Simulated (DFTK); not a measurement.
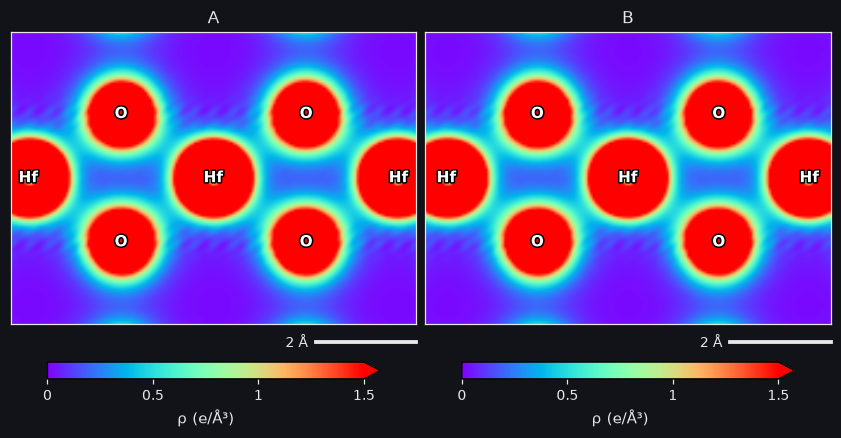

HfO$_{2}$. The valence charge density (pseudo) of two cells that differ in size and shape, on the (11̄0) plane of each (indices in the axes of the calculation cell), at one length scale and on one colour scale; one has 11.2 and the other 11.6 Å³ an atom.

All numbers below come from Kohn-Sham DFT of a periodic cell, PBE, dojo.nc.sr.PBE.v0_4_1.standard.upf (DFTK 0.8.2).

In a pseudopotential calculation such maps are meaningful between the atoms, not at the nuclei.

The larger cell:

```xyz
3
Lattice="0.0000 2.5575 2.5575 2.6598 0.0000 2.5575 2.6598 2.5575 0.0000" Properties=species:S:1:pos:R:3 pbc="T T T"
Hf    0.0000    0.0000    0.0000
O     3.9897    3.8363    3.8363
O     1.3299    1.2788    1.2788
```

The smaller cell: a = 3.617 Å, b = 3.617 Å, c = 3.617 Å, α = 60.00°, β = 60.00°, γ = 60.00°.

Question: Which is the denser cell? Describe the effect of the change.

Answer: Panel B is the smaller cell, by 4 % in volume. From the larger cell to the smaller, Hf–O goes from 2.24 to 2.21 Å, and the density at its midpoint from 0.46 to 0.49 e/Å³; the pressure goes from −13 to −4.8 GPa; the Kohn–Sham gap goes from 3.4 eV to 3.8 eV.

Time and hardware: of two timed runs behind this (PBE single point; inputs of 3 atoms), the shorter took 83 s of wall time and the longer 2.1 min, on one thread of Intel Xeon 6975P-C (Granite Rapids). Launch command: `julia --threads=1 run.jl`. The hosts were shared with other jobs, which can slow a run.
